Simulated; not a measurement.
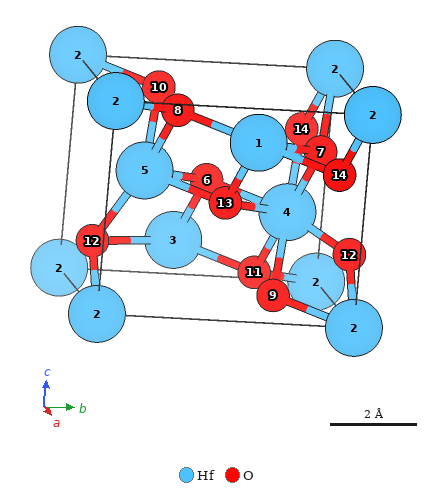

Fig. 1: The structure (ball-and-stick view of the cell of the calculation, seen slightly off an axis; atoms are numbered from 1 in the order of the input).

**Hf5O9 (charge +2): single-point calculation**

Hf5O9 (defect cell, 14 atoms in the cell, total charge +2), computed with DFT PBEsol, scalar-relativistic, plane waves, PAW, PAW set soft_1, no spin polarisation.

The structure derives from an entry of the Crystallography Open Database. Figures and captions count atoms from 1; the log counts them from 0 in places.

**The program's output**
```
Warning: [file] the record states the generating functional pbe (its physics header spells it `PBE`), which answers neither for hamiltonian.xc's functional nor for the pbesol family's — results may be inconsistent (PPs are generated against a specific XC)
Warning: [file] the record states the generating functional pbe (its physics header spells it `PBE`), which answers neither for hamiltonian.xc's functional nor for the pbesol family's — results may be inconsistent (PPs are generated against a specific XC)
Engine: dft, x86_64-unknown-linux-gnu
Pseudopotentials: kind: paw
Pseudopotential: Hf, paw, valence charge 26, recommended cutoff 420 eV (normal), [file]
Pseudopotential: O, paw, valence charge 6, recommended cutoff 420 eV (normal), [file]
Functional definition: PBEsol
  exchange = pbesol_x
  correlation = pbesol_c
Crystal: 14 atoms, lattice volume = 160.468 Å³
Basis set: ecut = 420 eV, 3149 PW (Γ), exchange–correlation on 72×90×90 points (8 copies of the dense FFT grid, shifted against one another)
Bands: 110, of which v1, the nominal top of the filled ones, is band 91 counted from 1 (90 counted from 0)
Symmetry: 1 space group operations
Space group: P1 (ITA 1), of the structure as read, at distance tolerance 5.4e-5 Å
k-points: 36 of 64 (time reversal used)
Non-local potential: Hf, projectors of the file, l = 0: 3, l = 1: 2, l = 2: 2, l = 3: 3
Non-local potential: O, projectors of the file, l = 0: 2, l = 1: 2, l = 2: 1
PAW form: soft (Blöchl's): semilocal exchange-correlation on the pseudo side does not see the compensation charge
PAW frozen core: Hf, regenerated for the run's functional, and the local potential with it (the file was generated under x = pbe(κ = 0.804, μ = 0.2195149727645171), c = pbe(β = 0.06672455060314922))
PAW frozen core: O, regenerated for the run's functional, and the local potential with it (the file was generated under x = pbe(κ = 0.804, μ = 0.2195149727645171), c = pbe(β = 0.06672455060314922))
PAW one-centre angular grid: Hf, 590 points (default); XC on 64 Gauss nodes
PAW one-centre angular grid: O, 110 points (default); XC on 64 Gauss nodes
Initial density: superposition of atomic densities (chi_scale 0.1, normalization cell, long waves kept (reshape's long-wave potential 0.10 eV rms))
Initial wavefunctions: pseudopotential atomic-orbital guess
Functional: x = pbesol(κ = 0.804, μ = 0.12345679012345678), c = pbesol(β = 0.046)
SCF iter   1: F=—  HF=-83107.478419 eV  |F-HF|=—  |Δ(HF+E_count)|=         —  Δρ=1.46e-1  dr2=3.06e1  ethr=3.10e-3  ⟨swp⟩=5.7  Hψ=11902  notcnv=0  defer=244
preconditioner: auto → Resta (q_TF=auto, 2.786 Å⁻¹)  ε∞=4.7  [insulator: Δε(μ)=0.749 eV  Ē_g=19.971 eV  σ=0.050 eV  W_gap=1.00  n_scr=62 (ndim 8)  ℏωp=38.4 eV  f_vac=0.000  D(μ)=0.00/eV (n_scr^D=0)  ε∞_Penn≈4.7]
SCF iter   2: F=—  HF=-83098.396800 eV  |F-HF|=—  |Δ(HF+E_count)|=    9.08e0  Δρ=6.06e-2  dr2=6.39e0  ethr=3.10e-3  ⟨swp⟩=3.0  Hψ=8252  notcnv=0  defer=478
SCF iter   3: F=—  HF=-83095.694920 eV  |F-HF|=—  |Δ(HF+E_count)|=    2.70e0  Δρ=2.07e-2  dr2=9.56e-1  ethr=3.10e-3  ⟨swp⟩=2.8  Hψ=6832  notcnv=0  defer=478
SCF iter   4: F=—  HF=-83095.254226 eV  |F-HF|=—  |Δ(HF+E_count)|=   4.41e-1  Δρ=1.11e-2  dr2=1.72e-1  ethr=5.25e-4  ⟨swp⟩=3.0  Hψ=7162  notcnv=0  defer=478
SCF iter   5: F=—  HF=-83095.329643 eV  |F-HF|=—  |Δ(HF+E_count)|=   7.54e-2  Δρ=3.41e-3  dr2=2.42e-2  ethr=9.44e-5  ⟨swp⟩=2.7  Hψ=7006  notcnv=0  defer=478
SCF iter   6: F=—  HF=-83095.326338 eV  |F-HF|=—  |Δ(HF+E_count)|=   3.31e-3  Δρ=1.03e-3  dr2=1.99e-3  ethr=1.33e-5  ⟨swp⟩=2.2  Hψ=5969  notcnv=0  defer=477
SCF iter   7: F=—  HF=-83095.328667 eV  |F-HF|=—  |Δ(HF+E_count)|=   2.33e-3  Δρ=6.00e-4  dr2=4.37e-4  ethr=1.09e-6  ⟨swp⟩=2.2  Hψ=6698  notcnv=0  defer=477
SCF iter   8: F=—  HF=-83095.328337 eV  |F-HF|=—  |Δ(HF+E_count)|=   3.31e-4  Δρ=2.70e-4  dr2=1.04e-4  ethr=2.40e-7  ⟨swp⟩=3.1  Hψ=7995  notcnv=0  defer=477
SCF iter   9: F=—  HF=-83095.328384 eV  |F-HF|=—  |Δ(HF+E_count)|=   4.75e-5  Δρ=6.67e-5  dr2=7.95e-6  ethr=5.71e-8  ⟨swp⟩=2.0  Hψ=6866  notcnv=0  defer=477
SCF iter  10: F=—  HF=-83095.328177 eV  |F-HF|=—  |Δ(HF+E_count)|=   2.08e-4  Δρ=2.24e-5  dr2=8.28e-7  ethr=4.37e-9  ⟨swp⟩=2.4  Hψ=6769  notcnv=0  defer=475
SCF iter  11: F=-83095.328177 eV  HF=-83095.328177 eV  |F-HF|=4.91e-8  |Δ(HF+E_count)|=   5.05e-7  Δρ=7.04e-6  dr2=8.49e-8  ethr=5.49e-11  ⟨swp⟩=20.4  Hψ=42412  notcnv=0
SCF 1 converged in 11 iterations: F = -83095.328177 eV  dr2 = 8.49e-8
  greatest PAW one-centre occupation: 0.999 electrons in one spin orbital (limit 2), on the Hf atom at site 0 (counted from 0), in its partial waves of l = 3
```

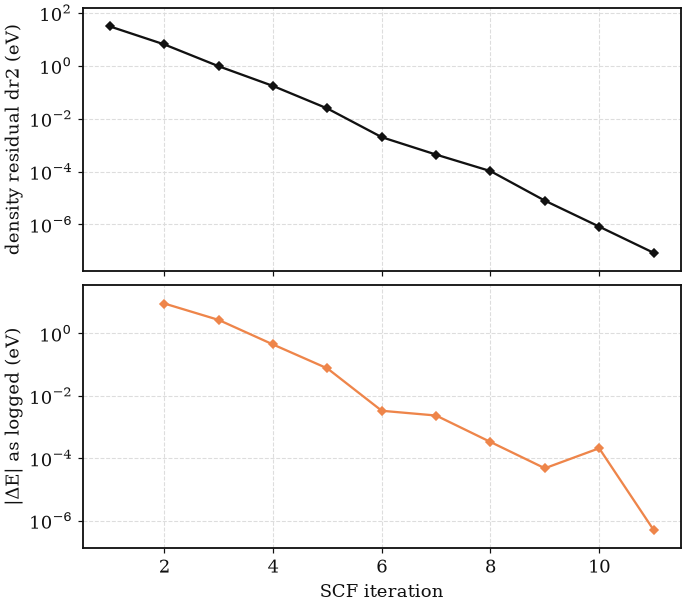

Fig. 2: Convergence of the self-consistent field: density residual dr2 and size of the energy change against the SCF iteration. The residual falls at every step.

```
SCF converged after 11 iterations
Free energy (F): -83095.328177 eV
Harris-Foulkes:  -83095.328177 eV  (|F-HF|=4.91e-8)
Internal energy: -83095.328177 eV  (E = F + TS)
E sigma→0 (E₀):  -83095.328177 eV
Fermi energy:    14.947031 eV
--- Per-component energies (eV) ---
  E_band       = -72.128185
  E_kinetic    = 3499.315743
  E_local      = -35256.358328  (includes V_loc(G=0)·N_el)
  E_nonlocal   = 818.833661
  E_hartree    = 16809.441708
  E_xc         = -1935.472556
  E_vxc        = -2059.186596  (∫ρ·V_xc dr)
  E_paw        = -39292.999386  (= ΣΔE_a)
  E_vpaw       = -693.622775  (= ΣTr[D̂ρ^β])
  E_aug_tail   = 0.007742  (compensation charges beyond the density's cutoff)
  E_ewald      = -27744.669632
  E_core_change = 6.572872  (= ΣΔE_core)
  E_smearing   = -0.000000  (= −TS)
  E_closure    = 0.000000  (closes the sum)
  E_deformation_potential = 46.634844  (in the stress; not in F)
  Σ components = -83095.328177   (vs F -83095.328177, Δ=0.00e0)
--- Forces (eV/Å), atoms counted from 1 ---
  atom   1  Hf     0.40052347     0.26656371     0.13583518
  atom   2  Hf    -3.40517545    -3.77001642    -0.56748818
  atom   3  Hf     2.90743570    -3.28228853     1.39543074
  atom   4  Hf    -3.18033457     3.61745632     0.83337874
  atom   5  Hf     2.43513875     3.18707664    -1.78170393
  atom   6  O     -1.87444221     0.36042272    -0.17014286
  atom   7  O     -0.09581659    -0.75944775     0.17140993
  atom   8  O      0.16780902     0.21226589    -0.23689476
  atom   9  O     -4.06891458     0.22863945     0.26539792
  atom  10  O     -0.59424843     1.65158464     0.59107788
  atom  11  O      1.50929609     0.52038484    -0.46596581
  atom  12  O      7.45913794    -0.00657661    -0.03079409
  atom  13  O     -2.09186912    -0.34868022    -0.40325713
  atom  14  O      0.43147428    -1.87737340     0.26371460
  max |Σ_I F_I| component: 1.43e-5 eV/Å
--- Stress (GPa, compression-positive) ---
        9.383449       0.097123      -0.007471
        0.097123       6.235993      -5.431673
       -0.007472      -5.431675      10.692560
  P = ⅓ Tr σ = 8.7707 GPa (87.707 kbar)
--- Band table (eV; the first three rows and the last of 36) ---
  k-point 0: bands = ["-46.7746", "-46.6936", "-46.1918", "-46.1685", "-45.9117", "-15.5865", "-15.4942", "-15.4338", "-15.4047", "-15.3133", "-15.2804", "-15.1811", "-15.0399", "-15.0305", "-14.9092", "-14.8818", "-14.8152", "-14.6182", "-14.5859", "-14.5767", "-4.1580", "-2.8594", "-2.4491", "-2.4007", "-2.3612", "-2.0944", "-1.9471", "-1.7656", "-1.1883", "3.2981", "3.3030", "3.3255", "3.3441", "3.3497", "3.3824", "3.3860", "3.3982", "3.4038", "3.4104", "3.4295", "3.4313", "3.4801", "3.5067", "3.9149", "3.9264", "3.9333", "3.9419", "3.9474", "3.9546", "3.9674", "3.9801", "3.9978", "4.0033", "4.0277", "4.0417", "4.0615", "4.1167", "4.2363", "4.2371", "4.2410", "4.2420", "4.2465", "4.2498", "4.3139", "8.8598", "8.9442", "9.2089", "9.2914", "9.4247", "9.5821", "9.6931", "9.8252", "9.9166", "9.9481", "10.3380", "11.1135", "11.3425", "11.4183", "11.6669", "12.2356", "12.3742", "12.7796", "12.9953", "13.2637", "13.4976", "13.5264", "13.6590", "13.7185", "13.9451", "14.0871", "14.6180", "15.1962", "17.6640", "18.1718", "18.4697", "18.9290", "19.1224", "19.4551", "19.5963", "19.6402", "19.9170", "20.0068", "20.3247", "20.9669", "21.2638", "21.3539", "21.5075", "21.6217", "22.1460", "22.2431"]
  k-point 1: bands = ["-46.7745", "-46.6936", "-46.1914", "-46.1689", "-45.9117", "-15.5844", "-15.4934", "-15.4425", "-15.4200", "-15.3018", "-15.2557", "-15.1840", "-15.0570", "-15.0401", "-14.8940", "-14.8776", "-14.8033", "-14.6258", "-14.5930", "-14.5816", "-3.9567", "-2.9740", "-2.5914", "-2.4077", "-2.3564", "-2.0525", "-1.9091", "-1.7453", "-1.2935", "3.2985", "3.3033", "3.3256", "3.3443", "3.3500", "3.3822", "3.3863", "3.3986", "3.4030", "3.4120", "3.4278", "3.4308", "3.4801", "3.5015", "3.9181", "3.9255", "3.9342", "3.9410", "3.9483", "3.9551", "3.9680", "3.9771", "3.9975", "4.0061", "4.0281", "4.0407", "4.0618", "4.1096", "4.2348", "4.2370", "4.2411", "4.2423", "4.2456", "4.2498", "4.2957", "8.4111", "9.1264", "9.2460", "9.3467", "9.4675", "9.5963", "9.7846", "9.9228", "10.1363", "10.4166", "10.6011", "10.8542", "11.2439", "11.4203", "11.6538", "12.1142", "12.3852", "12.5194", "12.8848", "13.0813", "13.2347", "13.3927", "13.5785", "13.8533", "14.0472", "14.2392", "14.6054", "15.4098", "17.5526", "18.0811", "18.7651", "18.8784", "19.1877", "19.3917", "19.5062", "19.7604", "19.8919", "20.0973", "20.4519", "20.9412", "21.1684", "21.3530", "21.6321", "21.8477", "22.0655", "22.3918"]
  k-point 2: bands = ["-46.7744", "-46.6937", "-46.1911", "-46.1692", "-45.9118", "-15.5865", "-15.4892", "-15.4595", "-15.4124", "-15.2941", "-15.2582", "-15.1624", "-15.0690", "-15.0544", "-14.8921", "-14.8679", "-14.7918", "-14.6405", "-14.5992", "-14.5792", "-3.5679", "-3.3185", "-2.6756", "-2.3977", "-2.3809", "-2.0029", "-1.8677", "-1.7096", "-1.4281", "3.2990", "3.3037", "3.3256", "3.3445", "3.3503", "3.3820", "3.3865", "3.3991", "3.4018", "3.4142", "3.4268", "3.4297", "3.4803", "3.4962", "3.9218", "3.9246", "3.9340", "3.9416", "3.9482", "3.9562", "3.9690", "3.9724", "3.9977", "4.0093", "4.0292", "4.0395", "4.0622", "4.1013", "4.2323", "4.2375", "4.2411", "4.2430", "4.2453", "4.2500", "4.2795", "8.1333", "9.0519", "9.1935", "9.5709", "9.6326", "9.6996", "9.9341", "10.1802", "10.2955", "10.5179", "10.9404", "11.0756", "11.1627", "11.2715", "11.5437", "11.6538", "12.0689", "12.1620", "12.8712", "13.0885", "13.2369", "13.4404", "13.4647", "13.9861", "14.0565", "14.1848", "14.6978", "15.5764", "17.5294", "17.9329", "18.9321", "19.0853", "19.1723", "19.3075", "19.4533", "19.7983", "19.9172", "20.1872", "20.5406", "20.7888", "21.1125", "21.3876", "21.5801", "22.0707", "22.3353", "22.4313"]
  k-point 35: bands = ["-46.7744", "-46.6936", "-46.1911", "-46.1692", "-45.9118", "-15.5955", "-15.4882", "-15.4698", "-15.3882", "-15.2953", "-15.2806", "-15.2006", "-15.0599", "-14.9889", "-14.9563", "-14.8375", "-14.7972", "-14.6237", "-14.5986", "-14.5833", "-3.5260", "-2.9539", "-2.8192", "-2.5279", "-2.4379", "-2.0305", "-1.8908", "-1.8225", "-1.4721", "3.2981", "3.3013", "3.3271", "3.3448", "3.3474", "3.3830", "3.3856", "3.3964", "3.4010", "3.4152", "3.4271", "3.4307", "3.4811", "3.4933", "3.9120", "3.9252", "3.9344", "3.9419", "3.9495", "3.9553", "3.9663", "3.9823", "3.9959", "4.0014", "4.0334", "4.0356", "4.0648", "4.1038", "4.2346", "4.2380", "4.2386", "4.2398", "4.2468", "4.2505", "4.2665", "9.1813", "9.3749", "9.6503", "9.7559", "9.7795", "9.9092", "10.1350", "10.2244", "10.3222", "10.7096", "10.7935", "10.9414", "11.3138", "11.3238", "11.4473", "11.7315", "11.8831", "12.1342", "12.2700", "12.6015", "12.8017", "13.0830", "13.1424", "13.3219", "13.6076", "13.6564", "14.5214", "15.8010", "18.0657", "18.3822", "18.4837", "18.9579", "19.1317", "19.1767", "19.4952", "19.7195", "19.8074", "20.4485", "20.5351", "20.6350", "21.1778", "21.3860", "21.7422", "21.8773", "22.1571", "22.2565"]
```

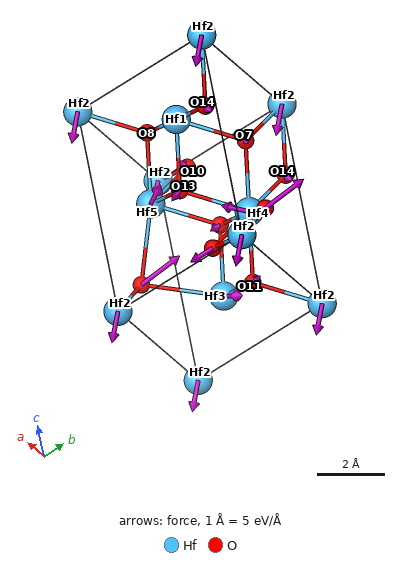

Fig. 3: Forces on the atoms as pink arrows (ball-and-stick view of the cell of the calculation, seen at an oblique angle; atoms are numbered from 1 in the order of the input); the smallest are left out. The largest act on O12 (7.46 eV/Å); Hf2 (5.11 eV/Å); Hf4 (4.89 eV/Å); Hf3 (4.60 eV/Å), among others. The geometry is not a stationary point of this energy.

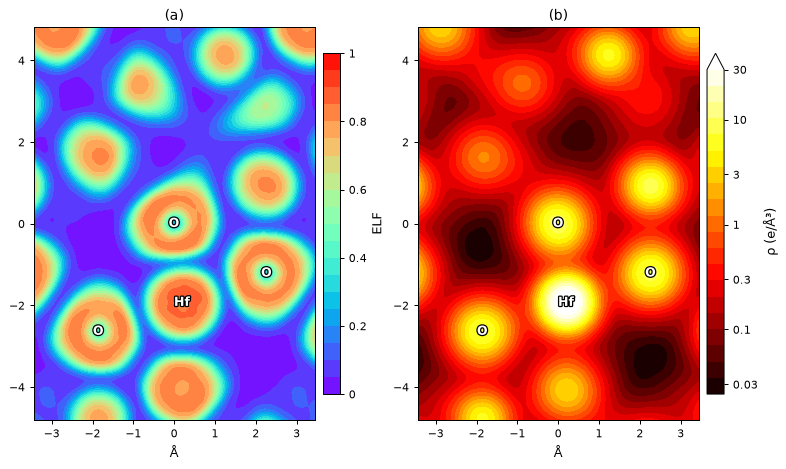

Fig. 4: (a) ELF; (b) valence electron density on the (11̄0) plane of the calculation cell. Atoms in the plane: Hf and O. Hf–O (1.94 Å): the density is about 0.96 e/Å³ at the midpoint; the ELF peaks at about 0.85 in the valence shell of O, 0.6 Å from its nucleus, and drops to about 0.25 between the two atoms. Hf–O (2.18 Å): ρ is about 0.56 e/Å³ halfway; the ELF peaks at about 0.85 in the valence shell of O, 0.6 Å from its nucleus, and drops to about 0.15 between the two atoms. Away from the nuclei the density in this plane falls to 0.02 e/Å³ at its lowest. The strong features right at Hf lie inside the PAW spheres (semicore, d or f shells) and say nothing about bonding. In a PAW calculation such maps are meaningful between the atoms, not at the nuclei.

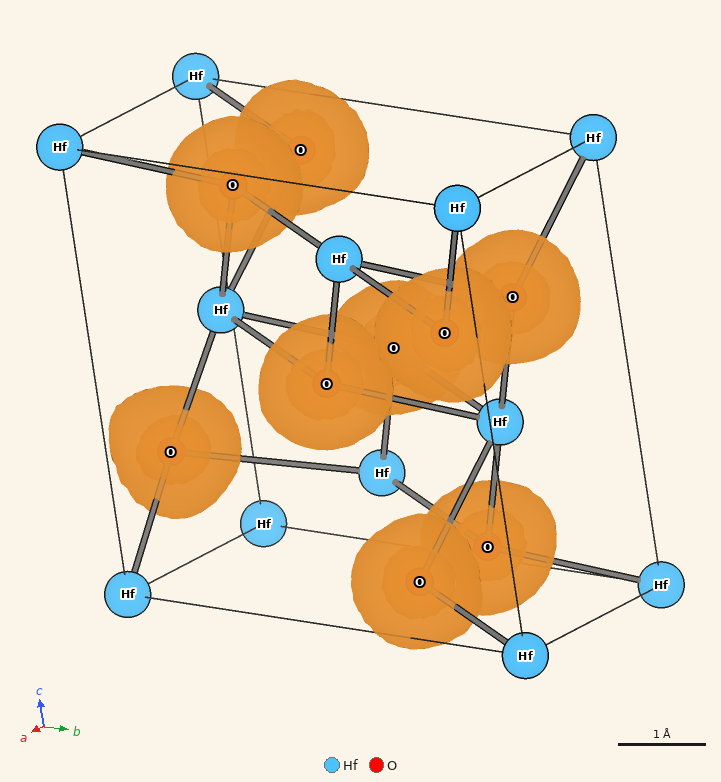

Fig. 5: Isosurface of the ELF at 0.75 (orange), seen slightly off an axis. Only the valence region is drawn (cores and ρ < 0.01 e/Å³ removed). Sticks mark near contacts. The outline is the calculation cell. Values along the shortest contacts: Hf–O (1.94 Å): the ELF peaks at about 0.85 in the valence shell of O, 0.6 Å from its nucleus, and drops to about 0.25 between the two atoms. Hf–O (2.18 Å): the ELF peaks at about 0.85 in the valence shell of O, 0.6 Å from its nucleus, and drops to about 0.20 between the two atoms.

This output came from the following input.

**Input**
```yaml
crystal:
  lattice:
    - [0.0, 0.0, 5.0445920065]
    - [5.0445920065, -2.5222960033, 2.5222960033]
    - [2.5222960033, 5.0445920065, 2.5222960033]
  atoms:
    - { symbol: Hf, position: [0.8, 0.6, 0.8] }
    - { symbol: Hf, position: [1.0, 1.0, 0.0] }
    - { symbol: Hf, position: [0.2, 0.4, 0.2] }
    - { symbol: Hf, position: [0.4, 0.8, 0.4] }
    - { symbol: Hf, position: [0.6, 0.2, 0.6] }
    - { symbol: O, position: [0.25, 0.5, 0.5] }
    - { symbol: O, position: [0.45, 0.9, 0.7] }
    - { symbol: O, position: [0.65, 0.3, 0.9] }
    - { symbol: O, position: [0.85, 0.7, 0.1] }
    - { symbol: O, position: [0.15, 0.3, 0.9] }
    - { symbol: O, position: [0.35, 0.7, 0.1] }
    - { symbol: O, position: [0.609469626, 0.0207071653, 0.2603535827] }
    - { symbol: O, position: [0.75, 0.5, 0.5] }
    - { symbol: O, position: [0.95, 0.9, 0.7] }
total_charge: 2
basis:
  ecutwfc: 420
kpoints:
  mp_grid: { grid: [4, 4, 4] }
hamiltonian:
  xc: pbesol
  pseudopotentials: { kind: paw, paw: { folder: soft_1 } }
scf:
  occupations: { method: gaussian, width: 0.05 }
output:
  forces: true
  stress: true
  eigenvalues: true
  write_density: true
  write_potential: true
  elf: true
  volumetric_format: npy
```

Launched with:
```bash
dft run input.yaml --threads 4 --pin off --max-ram 8192MiB --backend cpu --events-out ev --progress --plain --runs-dir out
```

**Summary**

- outcome: converged
- electrons treated: 182
- free energy: −83095.3282 eV
- Fermi energy: 14.947 eV
- gap on the k-point mesh: 0.50 eV
- pressure: 8.77 GPa
- largest force (length of the vector): 7.459 eV/Å
- hardware: 4 threads of Intel Xeon (Granite Rapids), 12 GiB of memory available, shared host
- wall time: 16 s (CPU time 60 s)
- peak memory: 0.99 GiB

**Remarks**

The program warns: the PAW datasets were made with another functional. Spin–orbit coupling is left out, which matters for Hf.
